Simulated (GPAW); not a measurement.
# The Ti L₃ edge of TiH with and without a core hole

TiH in the cubic space group Fm3̄m, a = 4.179 Å. The nearest neighbours of the Ti atom in question are six H at 2.09 Å. The Ti L₃ edge was computed with LDA in GPAW, from dipole transitions into the empty bands. The lines are broadened by a Gaussian of 0.9 eV full width that widens to 3.5 eV at 25 eV.

Both curves are for the same site and scaled to the same mean over the first 20 eV, so a change of the whole doesn't show. Each counts energy from its own Fermi level.

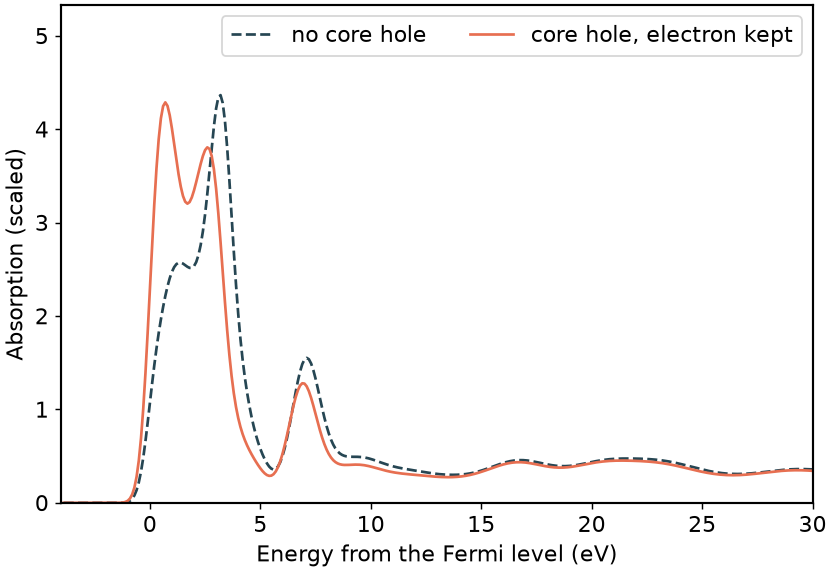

Point by point the curves differ by up to 49 % of the greatest height. The L₂ edge, which follows at higher energy, isn't included. The coupling between the 2p hole and the 3d electrons, which reshapes the L edges of such metals, is left out. With holes 6.6 Å apart the shape may not be converged with the size of the cell. The run says nothing on whether this crystal structure is the stable one.

Wall times of the underlying runs (GPAW, LDA, TiH, cutoff 430 eV), all on 4 MPI ranks of Arm Neoverse V2, shared host:

| run | atoms | k-mesh | spectrum's k-mesh | empty bands | core hole | wall time |
| --- | --- | --- | --- | --- | --- | --- |
| SCF | 2 | 10×10×10 | – | – | – | 3.5 s |
| core-level spectrum | 2 | 14×14×14 | 13×13×13 | 19 | – | 7.7 s |
| core-level spectrum | 26 | 5×5×5 | 6×6×6 | 209 | XCH | 10 min |
